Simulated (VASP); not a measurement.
# Density of states of HfO₂

HfO₂ (space group Fm3̄m, No. 225); a = 5.049 Å. Computed with PBE-D3(BJ) in VASP (13 × 13 × 13 k-points). The cell was relaxed with PBE-D3(BJ). Zero is the top of the valence band.

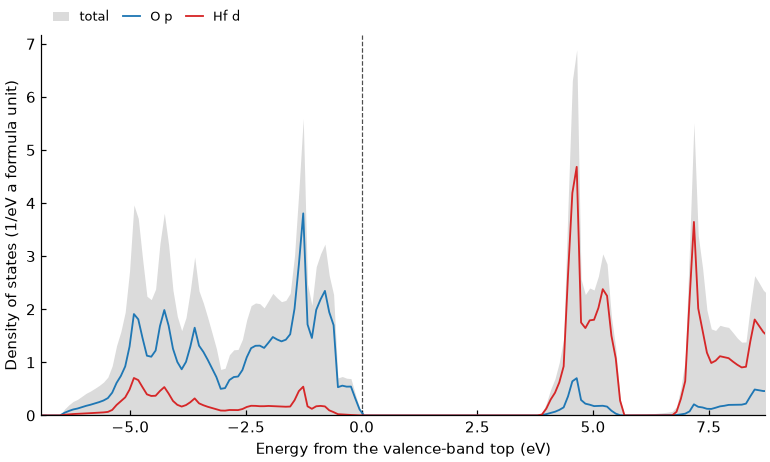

Between 0 and 3.89 eV the mesh has no states: that is the gap. A run along a band path gives 3.84 eV. The filled states reach without a break from zero down to about −6.4 eV and hold 12 electrons a formula unit; taken together they are mostly O p (about 60 %). The run's other 10 electrons a formula unit lie deeper. In the first eV above the gap the states are mostly Hf d (about 65 %). Gaps from PBE tend to be too small. Shares are parts of the total, and like the curves by orbital they count only what lies inside spheres round the atoms. Spin–orbit coupling is left out. Pure HfO₂ takes this form only at high temperature.

The run (VASP, SCF and DOS, PBE+D3(BJ), HfO2, 3 atoms, k-mesh 13×13×13, cutoff 520 eV) took 37 s on 2 MPI ranks of Intel Xeon Platinum 8488C (Sapphire Rapids), shared host.
